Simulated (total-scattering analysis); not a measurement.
# Aqueous CsCl at different concentrations

Shown are three simulated samples of aqueous CsCl at 300 K that differ in molality. The method: classical molecular dynamics, Joung-Cheatham ions (J. Phys. Chem. B 112, 9020 (2008)); SPC/E water (Berendsen, Grigera and Straatsma, J. Phys. Chem. 91, 6269 (1987)). Each curve is an average over some 12 ps.

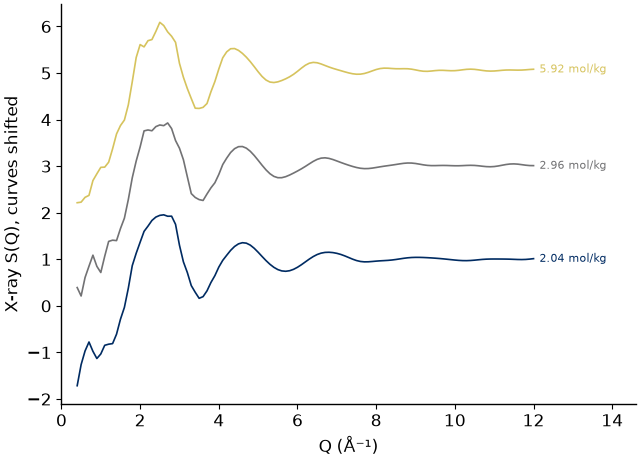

| molality (mol/kg) | density (g/cm³) | highest peak of S(Q) (Å⁻¹) | S there |
| --- | --- | --- | --- |
| 2.04 | 1.24 | 2.56 | 1.96 |
| 2.96 | 1.34 | 2.70 | 1.91 |
| 5.92 | 1.59 | 2.52 | 2.03 |

The density rises by 28 % from 2.04 mol/kg to 5.92 mol/kg. S(Q) may fall below zero in this (Faber–Ziman) form, because a smooth part from the difference between the atoms, ⟨f²⟩ − ⟨f⟩², is taken off first.

Wall times in the study that this comes from, which may hold more runs than are used here (LAMMPS, dynamics of 21800 steps in all), all on 1 thread of Arm Neoverse V1, shared host:

| formula | atoms | wall time |
| --- | --- | --- |
| Cs11H600Cl11O300 | 922 | 86 s |
| Cs4H150Cl4O75 | 932 | 85 s |
| Cs8H150Cl8O75 | 964 | 80 s |
